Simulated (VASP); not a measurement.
# FeClO: cell size against the level of theory, part 2 of 4

How close do the usual functionals, with and without dispersion, come to the cell of FeClO? The start is a cell from a database of measured crystal structures.

VASP 6.6.1, plane waves and PAW; the level of theory is named at each step.

Still holding for the runs below: The magnetic state follows from one typed start and may not be the lowest. The k-mesh is coarse for a metal. Oxides and halides of Fe are often magnetic insulators, and a metal at this level, without U or exact exchange, may be an artefact.

So far: The starting structure; Relaxation with PBEsol.

## (2) Relaxation with PBEsol (continued)

Level of this step: PBEsol, spin-polarised from a ferromagnetic start; plane waves and PAW (Fe, Cl, O) (VASP).

Step by step (22 of 34):

```
step  energy less that of the first step (eV)  largest force (eV/Å)  pressure (GPa)  volume (Å³)
   1                                   0.0000                0.2802           -2.38        98.82
   3                                  -0.0442                0.4582            0.67        94.46
   4                                  -0.0673                0.3736            0.66        94.18
   6                                  -0.0994                0.3084           -0.60        94.75
   7                                  -0.1056                0.1103            0.05        94.05
   9                                  -0.1092                0.0939           -0.25        94.59
  10                                  -0.1102                0.0474            0.04        94.36
  12                                  -0.1110                0.0514            0.08        94.42
  14                                  -0.1118                0.0304           -0.06        94.80
  15                                  -0.1123                0.0307           -0.01        94.78
  17                                  -0.1128                0.0301           -0.02        94.78
  18                                  -0.1131                0.0223           -0.03        94.78
  20                                  -0.1132                0.0249            0.05        94.77
  21                                  -0.1133                0.0321            0.07        94.76
  23                                  -0.1135                0.0152            0.07        94.98
  25                                  -0.1136                0.0201            0.06        95.04
  26                                  -0.1136                0.0182           -0.04        95.19
  28                                  -0.1137                0.0178           -0.08        95.29
  29                                  -0.1138                0.0083           -0.12        95.38
  31                                  -0.1138                0.0129           -0.05        95.45
  32                                  -0.1138                0.0201           -0.09        95.50
  34                                  -0.1139                0.0061            0.04        95.43
```

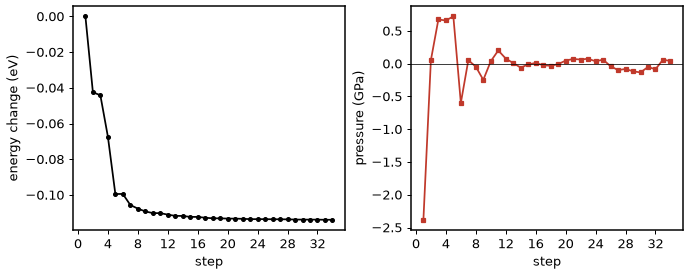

Energy and pressure along the relaxation.

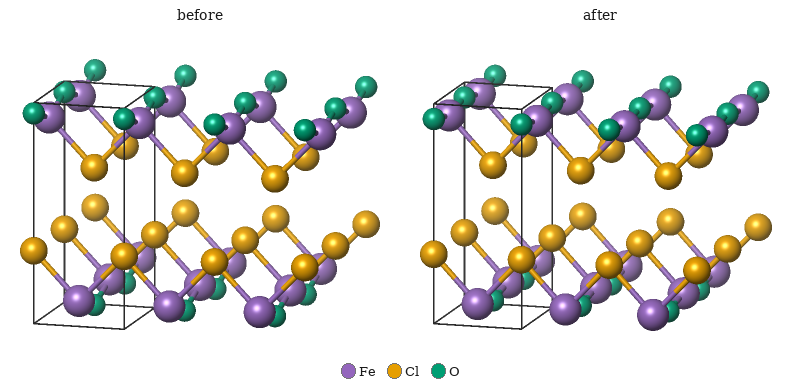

Before and after, at one scale.

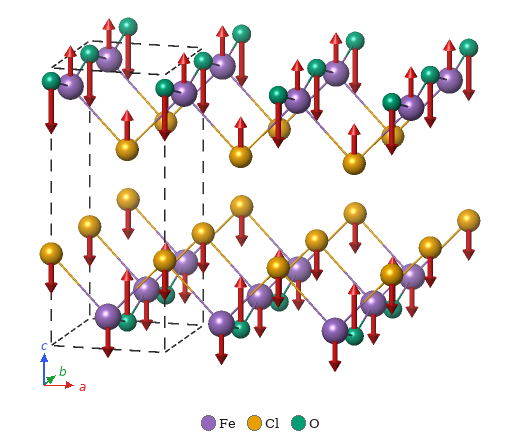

Displacements in the relaxation, exaggerated, measured against the changing cell; the longest in the cell stands for 0.16 Å. 3×2×1 cells are drawn. Some periodic images of atoms are drawn too.

```
conventional cell, symmetrised  before  after  change
                         a (Å)   3.302  3.205  -2.9 %
                         b (Å)   3.780  3.779  -0.0 %
                         c (Å)   7.917  7.877  -0.5 %
              volume (Å³/atom)   16.47  15.90  -3.4 %
```

The atoms that moved most (Å, as changes of fractional coordinates times the final cell):

```
atom     dx     dy      dz  length
  O6  0.000  0.000   0.163   0.163
  O5  0.000  0.000  -0.163   0.163
 Cl4  0.000  0.000   0.111   0.111
 Cl3  0.000  0.000  -0.111   0.111
 Fe1  0.000  0.000  -0.110   0.110
 Fe2  0.000  0.000   0.110   0.110
```

The relaxed structure:

```cif
data_structure
_symmetry_space_group_name_H-M 'P 1'
_symmetry_Int_Tables_number 1
_cell_length_a 3.2054
_cell_length_b 3.7795
_cell_length_c 7.8771
_cell_angle_alpha 90.000
_cell_angle_beta 90.000
_cell_angle_gamma 90.000
_cell_volume 95.43
loop_
_atom_site_label
_atom_site_type_symbol
_atom_site_fract_x
_atom_site_fract_y
_atom_site_fract_z
_atom_site_occupancy
Fe1 Fe 0.50000 0.00000 0.10171 1
Fe2 Fe 0.00000 0.50000 0.89829 1
Cl3 Cl 0.00000 0.00000 0.31591 1
Cl4 Cl 0.50000 0.50000 0.68409 1
O5 O 0.00000 0.00000 0.93093 1
O6 O 0.50000 0.50000 0.06907 1
```

This step gave:

| Quantity | Value |
| --- | --- |
| electrons | 42 |
| bands | 34 |
| irreducible k-points | 32 |
| symmetry operations | 8 |
| free energy (TOTEN) | -37.75 eV |
| energy at zero smearing | -37.73 eV |
| Fermi energy | 2.312 eV |
| pressure | 0.03984 GPa |
| moment of the cell, from the last line of the log | 7.712 μB |
| metallic | yes |
| SCF cycles over all ionic steps | 264 |

Spin moment in the PAW sphere by atom:

```
atom  spin moment in the PAW sphere (μB)
 Fe1                                3.29
 Fe2                                3.29
 Cl3                                0.18
 Cl4                                0.18
  O5                                0.22
  O6                                0.22
```

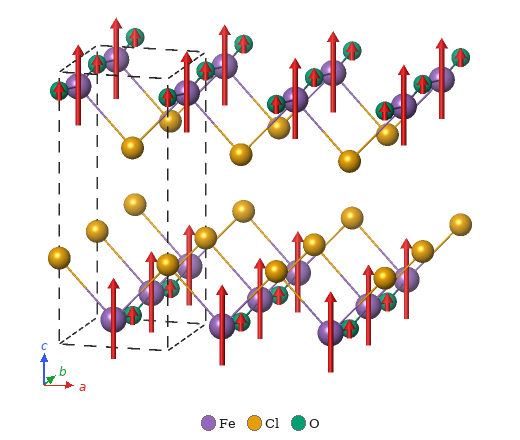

Spin moment in the PAW sphere as arrows, the longest 3.29 μB. Up and down stand for the sign. Arrows give size and sign along the axis of quantisation, drawn up and down the page. Each arrow also spans its atom, so small moments look longer than they are. 3×2×1 cells are drawn. Some periodic images of atoms are drawn too.

It ends with a largest force of 0.006 eV/Å and a pressure of 0.04 GPa. The volume lies -3.4 % from that of the database's start, which holds the thermal and zero-point expansion of its experiment. The conventional cell has a = 3.205, b = 3.779 and c = 7.877 Å. The largest moment is 3.29 μB.

## (3) Relaxation with LDA

This step: LDA, spin-polarised from a ferromagnetic start; plane waves and PAW (Fe, Cl, O) (VASP 6.6.1).

LDA, the lowest rung, knows the local density alone.

Contents of INCAR:

```
SYSTEM = FeClO
PREC = Accurate
ENCUT = 560
EDIFF = 1E-06
NELM = 100
ISMEAR = -1
SIGMA = 0.05
LREAL = .FALSE.
ALGO = Normal
GGA = CA
NBANDS = 34
ISPIN = 2
MAGMOM = 3 3 0 0 0 0
LASPH = .TRUE.
LMAXMIX = 4
LORBIT = 11
LWAVE = .FALSE.
LCHARG = .FALSE.
KPAR = 2
IBRION = 2
NSW = 60
ISIF = 3
EDIFFG = -0.01
```

Contents of POSCAR:

```
FeClO
1.0
    3.3020000000      0.0000000000      0.0000000000
    0.0000000000      3.7800000000      0.0000000000
    0.0000000000      0.0000000000      7.9170000000
Fe Cl O
2 2 2
Direct
    0.5000000000      0.0000000000      0.1156800000
    0.0000000000      0.5000000000      0.8843200000
    0.0000000000      0.0000000000      0.3300300000
    0.5000000000      0.5000000000      0.6699700000
    0.0000000000      0.0000000000      0.9516800000
    0.5000000000      0.5000000000      0.0483200000
```

Contents of KPOINTS:

```
Automatic mesh
0
Gamma
7 6 3
0 0 0
```

PAW data sets: Fe, Cl and O (PBE family, release 64).

The run is started by

```bash
mpirun -np 2 vasp_std
```

What it wrote:

```text
[banner, memory and clock lines left out]
running    2 mpi-ranks, on    1 nodes
 distrk:  each k-point on    1 cores,    2 groups
 distr:  one band on    1 cores,    1 groups

 POSCAR found type information on POSCAR FeClO
 POSCAR found :  3 types and       6 ions
 [... a notice as in an earlier step ...]

 LDA part: xc-table for (Slater(with rela. corr.)+CA(PZ))
 , standard interpolation
 POSCAR, INCAR and KPOINTS ok, starting setup
 FFT: planning ... GRIDC
 FFT: planning ... GRID_SOFT
 FFT: planning ... GRID
 WAVECAR not read
 entering main loop
       N       E                     dE             d eps       ncg     rms          rms(c)
DAV:   1     0.398691664487E+03    0.39869E+03   -0.18720E+04  4352   0.131E+03
DAV:   2     0.975009577552E+01   -0.38894E+03   -0.35790E+03  4464   0.324E+02
DAV:   3    -0.460896232798E+02   -0.55840E+02   -0.52931E+02  5302   0.136E+02
DAV:   4    -0.484250973877E+02   -0.23355E+01   -0.23196E+01  5416   0.308E+01
DAV:   5    -0.485034515313E+02   -0.78354E-01   -0.78248E-01  5782   0.559E+00    0.295E+01
DAV:   6    -0.493783325195E+02   -0.87488E+00   -0.59707E+01  5686   0.101E+02    0.535E+01
DAV:   7    -0.399764431105E+02    0.94019E+01   -0.49416E+01  5706   0.107E+02    0.151E+01
DAV:   8    -0.395705353975E+02    0.40591E+00   -0.58780E+00  6370   0.234E+01    0.929E+00
DAV:   9    -0.395031252138E+02    0.67410E-01   -0.13871E+00  6930   0.244E+01    0.825E+00
DAV:  10    -0.394786623693E+02    0.24463E-01   -0.46527E-01  6524   0.892E+00    0.459E+00
DAV:  11    -0.394041312178E+02    0.74531E-01   -0.18696E-01  6386   0.838E+00    0.774E-01
DAV:  12    -0.394070958694E+02   -0.29647E-02   -0.45993E-02  6040   0.129E+00    0.498E-01
DAV:  13    -0.394064056439E+02    0.69023E-03   -0.10820E-03  6096   0.297E-01    0.357E-01
DAV:  14    -0.394060034738E+02    0.40217E-03   -0.18718E-03  5958   0.504E-01    0.157E-01
DAV:  15    -0.394059970112E+02    0.64626E-05   -0.24393E-04  5872   0.120E-01    0.809E-02
DAV:  16    -0.394059909817E+02    0.60295E-05   -0.77044E-05  5902   0.126E-01    0.604E-02
DAV:  17    -0.394059991159E+02   -0.81342E-05   -0.22894E-05  5686   0.316E-02    0.396E-02
DAV:  18    -0.394060054903E+02   -0.63744E-05   -0.63857E-06  5110   0.302E-02    0.519E-02
DAV:  19    -0.394059985005E+02    0.69898E-05   -0.13423E-05  6306   0.742E-02    0.117E-02
DAV:  20    -0.394059979827E+02    0.51785E-06   -0.41860E-06  4404   0.193E-02
   1 F= -.39405998E+02 E0= -.39364606E+02  d E =-.394060E+02  mag=     7.2983
 curvature:   0.00 expect dE= 0.000E+00 dE for cont linesearch  0.000E+00
 trial: gam= 0.00000 g(F)=  0.729E-01 g(S)=  0.862E+00 ort = 0.000E+00 (trialstep = 0.100E+01)
 search vector abs. value=  0.935E+00
 bond charge predicted
       N       E                     dE             d eps       ncg     rms          rms(c)
DAV:   1    -0.449804237221E+02   -0.55744E+01   -0.12438E+02  5462   0.104E+02    0.217E+01
DAV:   2    -0.407467166572E+02    0.42337E+01   -0.13397E+01  6138   0.365E+01    0.121E+01
DAV:   3    -0.404254607425E+02    0.32126E+00   -0.40548E+00  6594   0.336E+01    0.863E+00
DAV:   4    -0.401594490096E+02    0.26601E+00   -0.17119E+00  5902   0.186E+01    0.600E+00
DAV:   5    -0.401917570567E+02   -0.32308E-01   -0.91655E-02  6274   0.409E+00    0.456E+00
DAV:   6    -0.402568679945E+02   -0.65111E-01   -0.15711E-01  6474   0.485E+00    0.245E+00
DAV:   7    -0.402560280742E+02    0.83992E-03   -0.55686E-02  6228   0.372E+00    0.746E-01
DAV:   8    -0.402552023171E+02    0.82576E-03   -0.70994E-03  6198   0.694E-01    0.396E-01
DAV:   9    -0.402554336765E+02   -0.23136E-03   -0.23549E-03  6766   0.331E-01    0.208E-01
DAV:  10    -0.402554738595E+02   -0.40183E-04   -0.36351E-04  6470   0.167E-01    0.834E-02
DAV:  11    -0.402554360905E+02    0.37769E-04   -0.10897E-04  6388   0.855E-02    0.874E-02
DAV:  12    -0.402554485833E+02   -0.12493E-04   -0.32149E-05  6306   0.471E-02    0.289E-02
DAV:  13    -0.402554490127E+02   -0.42940E-06   -0.31155E-06  3916   0.273E-02
   2 F= -.40255449E+02 E0= -.40226997E+02  d E =-.849451E+00  mag=     1.8680
[... from here on, the cycles between the ionic steps are left out ...]
   3 F= -.40312765E+02 E0= -.40287012E+02  d E =-.906767E+00  mag=     1.8226
   4 F= -.40317451E+02 E0= -.40291209E+02  d E =-.911453E+00  mag=     1.8318
   5 F= -.40311367E+02 E0= -.40286199E+02  d E =0.608350E-02  mag=     1.8561
   6 F= -.40388253E+02 E0= -.40362404E+02  d E =-.708025E-01  mag=     1.8509
   7 F= -.40419885E+02 E0= -.40391226E+02  d E =-.316317E-01  mag=     1.9085
   8 F= -.40426572E+02 E0= -.40398748E+02  d E =-.383185E-01  mag=     1.8879
   9 F= -.40442893E+02 E0= -.40414705E+02  d E =-.163216E-01  mag=     1.9263
  10 F= -.40446712E+02 E0= -.40421605E+02  d E =-.201406E-01  mag=     2.0007
  11 F= -.40453290E+02 E0= -.40426492E+02  d E =-.267181E-01  mag=     1.9805
  12 F= -.40453375E+02 E0= -.40426712E+02  d E =-.268028E-01  mag=     1.9837
  13 F= -.40455017E+02 E0= -.40428971E+02  d E =-.164257E-02  mag=     1.9831
  14 F= -.40455511E+02 E0= -.40429249E+02  d E =-.213607E-02  mag=     1.9832
  15 F= -.40456632E+02 E0= -.40430341E+02  d E =-.112142E-02  mag=     1.9848
  16 F= -.40456643E+02 E0= -.40430355E+02  d E =-.113205E-02  mag=     1.9849
  17 F= -.40457335E+02 E0= -.40431123E+02  d E =-.692200E-03  mag=     1.9841
  18 F= -.40457580E+02 E0= -.40431445E+02  d E =-.937605E-03  mag=     1.9833
  19 F= -.40458096E+02 E0= -.40431950E+02  d E =-.515918E-03  mag=     1.9829
  20 F= -.40459371E+02 E0= -.40433169E+02  d E =-.179076E-02  mag=     1.9817
  21 F= -.40460642E+02 E0= -.40434331E+02  d E =-.306181E-02  mag=     1.9790
  22 F= -.40460681E+02 E0= -.40434371E+02  d E =-.310111E-02  mag=     1.9784
  23 F= -.40460785E+02 E0= -.40434628E+02  d E =-.104025E-03  mag=     1.9753
  24 F= -.40460918E+02 E0= -.40434670E+02  d E =-.236963E-03  mag=     1.9766
  25 F= -.40460917E+02 E0= -.40434692E+02  d E =-.235610E-03  mag=     1.9765
  26 F= -.40460918E+02 E0= -.40434695E+02  d E =-.236863E-03  mag=     1.9765
  27 F= -.40460903E+02 E0= -.40434623E+02  d E =0.153326E-04  mag=     1.9780
  28 F= -.40460927E+02 E0= -.40434677E+02  d E =-.823563E-05  mag=     1.9771
 curvature:  -0.21 expect dE=-0.649E-05 dE for cont linesearch -0.410E-07
 trial: gam= 0.30481 g(F)=  0.180E-04 g(S)=  0.129E-04 ort = 0.415E-05 (trialstep = 0.791E+00)
 search vector abs. value=  0.417E-04
 bond charge predicted
       N       E                     dE             d eps       ncg     rms          rms(c)
DAV:   1    -0.404609426867E+02   -0.15671E-04   -0.55890E-03  4360   0.417E-01    0.314E-02
DAV:   2    -0.404609469698E+02   -0.42831E-05   -0.13347E-04  5964   0.937E-02    0.183E-02
DAV:   3    -0.404609455050E+02    0.14648E-05   -0.10908E-05  6176   0.605E-02    0.154E-02
DAV:   4    -0.404609437501E+02    0.17549E-05   -0.37088E-06  4140   0.349E-02    0.595E-03
DAV:   5    -0.404609437058E+02    0.44307E-07   -0.16780E-06  2616   0.982E-03
  29 F= -.40460944E+02 E0= -.40434708E+02  d E =-.171967E-04  mag=     1.9778
 trial-energy change:   -0.000017  1 .order   -0.000018   -0.000025   -0.000010
 step:   1.2710(harm=  1.2710)  dis= 0.00095  next Energy=   -40.460947 (dE=-0.205E-04)
 reached required accuracy - stopping structural energy minimisation
```

Run time: 14 min. Hardware: 2 MPI ranks of Intel Xeon 6975P-C (Granite Rapids), shared host; peak memory 0.64 GiB; 25 min of CPU time.

Parts of OUTCAR (step 3):

```text
 Found     32 irreducible k-points:

   NELECT =      42.0000    total number of electrons

 E-fermi :   4.1158

 spin component 1
 k-point     1 :       0.0000    0.0000    0.0000
  band No.  band energies     occupation
    ...
     18       2.6970      1.00000
     19       2.8240      1.00000
     20       2.9819      1.00000
     21       3.7744      0.99892
     22       3.9394      0.97151
     23       4.5154      0.00034
     24       4.9010      0.00000
     25       5.4452      0.00000
     26       5.4592      0.00000
     27       9.7447      0.00000
    ...

 k-point     2 :       0.1429    0.0000    0.0000
  band No.  band energies     occupation
    ...
     18       2.8526      1.00000
     19       3.1114      1.00000
     20       3.2658      1.00000
     21       3.7076      0.99972
     22       3.8556      0.99454
     23       4.4394      0.00155
     24       4.7754      0.00000
     25       5.1299      0.00000
     26       5.3152      0.00000
     27      10.2752      0.00000
    ...

 k-point     3 :       0.2857    0.0000    0.0000
  band No.  band energies     occupation
    ...
     18       2.9398      1.00000
     19       3.3041      1.00000
     20       3.3540      1.00000
     21       3.5413      0.99999
     22       3.6139      0.99996
     23       4.3502      0.00913
     24       4.5746      0.00010
     25       4.7981      0.00000
     26       5.4467      0.00000
     27      11.2407      0.00000
    ...

 k-point     4 :       0.4286    0.0000    0.0000
  band No.  band energies     occupation
    ...
     18       3.0312      1.00000
     19       3.1542      1.00000
     20       3.1608      1.00000
     21       3.3269      1.00000
     22       3.3616      1.00000
     23       4.4573      0.00108
     24       4.5363      0.00022
     25       4.9951      0.00000
     26       5.4284      0.00000
     27      11.5374      0.00000
    ...

  Total       -0.0289118      0.0049930     -0.0189603      0.0000000      0.0000000      0.0000000
  in kB       -0.5810753      0.1003495     -0.3810679      0.0000000      0.0000000      0.0000000
  external PRESSURE =      -0.2872646 kB  Pullay stress =       0.0000000 kB

  energy-cutoff  :      560.00
  volume of cell :       79.72
      direct lattice vectors                 reciprocal lattice vectors
     3.072991035  0.000000000  0.000000000     0.325415853  0.000000000  0.000000000
     0.000000000  3.651443367  0.000000000     0.000000000  0.273864305  0.000000000
     0.000000000  0.000000000  7.104389266     0.000000000  0.000000000  0.140758053

 POSITION                                       TOTAL-FORCE (eV/Angst)
 -----------------------------------------------------------------------------------
      1.53650      0.00000      0.79930         0.000000      0.000000     -0.000188
      0.00000      1.82572      6.30509         0.000000      0.000000      0.000188
      0.00000      0.00000      2.33579         0.000000      0.000000     -0.003638
      1.53650      1.82572      4.76859         0.000000      0.000000      0.003638
      0.00000      0.00000      6.67663         0.000000      0.000000     -0.006673
      1.53650      1.82572      0.42776         0.000000      0.000000      0.006673
 -----------------------------------------------------------------------------------
    total drift:                                0.000000      0.000000      0.000000

  FREE ENERGIE OF THE ION-ELECTRON SYSTEM (eV)
  ---------------------------------------------------
  free  energy   TOTEN  =       -40.4609437058 eV

  energy  without entropy=      -40.4084720243  energy(sigma->0) =      -40.43470787

 total charge
# of ion       s       p       d       tot
------------------------------------------
    1        0.432   0.673   6.392   7.497
    2        0.432   0.673   6.392   7.497
    3        1.592   3.457   0.000   5.049
    4        1.592   3.457   0.000   5.049
    5        1.546   3.439   0.000   4.985
    6        1.546   3.439   0.000   4.985
--------------------------------------------------
tot          7.140  15.139  12.783  35.062

 magnetization (x)
# of ion       s       p       d       tot
------------------------------------------
    1        0.008   0.011   0.875   0.894
    2        0.008   0.011   0.875   0.894
    3        0.001   0.035   0.000   0.035
    4        0.001   0.035   0.000   0.035
    5        0.001   0.027   0.000   0.028
    6        0.001   0.027   0.000   0.028
--------------------------------------------------
tot          0.019   0.145   1.750   1.913

[... 9 parts as in an earlier step ...]

[... 9 further parts left out ...]
```

CONTCAR:

```
FeClO
   1.00000000000000
     3.0729910354561154    0.0000000000000000    0.0000000000000000
     0.0000000000000000    3.6514433672128366    0.0000000000000000
     0.0000000000000000    0.0000000000000000    7.1043892658066943
  Fe              Cl              O
     2     2     2
Direct
     0.5000000000000000    0.0000000000000000    0.1125077126725996
     0.0000000000000000    0.5000000000000000    0.8874922873274003
     0.0000000000000000    0.0000000000000000    0.3287819011314539
     0.5000000000000000    0.5000000000000000    0.6712180988685457
     0.0000000000000000    0.0000000000000000    0.9397893203468629
     0.5000000000000000    0.5000000000000000    0.0602106796531370
```

The bonds form layers, held to each other by dispersion, which LDA lacks; its overbinding stands in for it by accident. The PAW data sets were made with PBE, though LDA sets exist; this is a small mismatch. After so large a change of volume the plane waves of the start cell no longer fit, so the final stress carries a basis-set error.

(Continued in part 3 of 4.)

[Lines on the potential files, build, host, timing and source positions are cut from VASP's logs without a mark.]

[Logs are printed without paths, hosts, clocks, repeated set-up lines and the standing remarks that a program may print on its own settings, such as how far it seeks lower states.]

[Hosts, paths, dates, database ids (printed as entryN), source tags and the programs' standing remarks are cut or masked in the printed files.]

[A measured line is paired with the nearest computed mode of its activity, which favours agreement.]

[In band tables of VASP the shares of atoms and orbitals are scaled to a sum of 1 inside the atoms' spheres.]
